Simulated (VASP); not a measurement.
# Electronic density of states of RhGe

RhGe (space group Pnma, No. 62), with a = 5.676 Å, b = 3.251 Å and c = 6.495 Å. Computed with r²SCAN in VASP (6 × 10 × 5 k-points). The cell was relaxed with r²SCAN. Zero is the Fermi level.

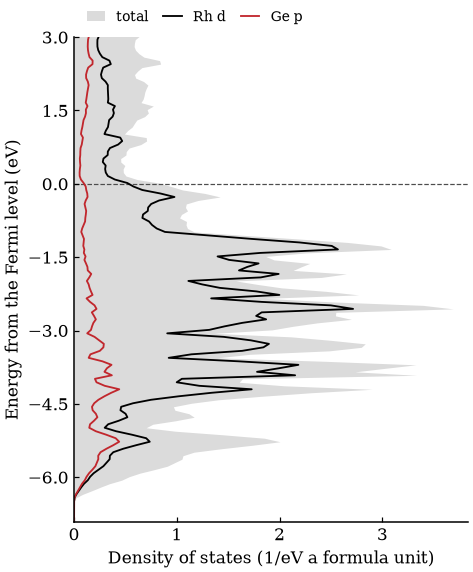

At the Fermi level there are 0.86 states per eV and formula unit; within 0.3 eV of it the states are mostly Rh d (about 65 %). Free of electron–phonon enhancement, the electronic heat capacity that goes with it has γ = 2.0 mJ/(mol K²). From about −6.4 eV up to zero the filled states follow one another without a break and hold 11 electrons a formula unit; taken together they are mostly Rh d (about 65 %). The run's other 18 electrons a formula unit lie deeper. Shares are parts of the total, and like the curves by orbital they count only what lies inside spheres round the atoms. Spin–orbit coupling isn't included. RhGe is reported in other crystal structures too.

The run (VASP, SCF and DOS, r2SCAN, GeRh, 8 atoms, k-mesh 6×10×5, cutoff 410 eV) took 5.6 min on 4 MPI ranks of Intel Xeon Platinum 8259CL at 2.50GHz (Skylake/Cascade Lake), shared host.
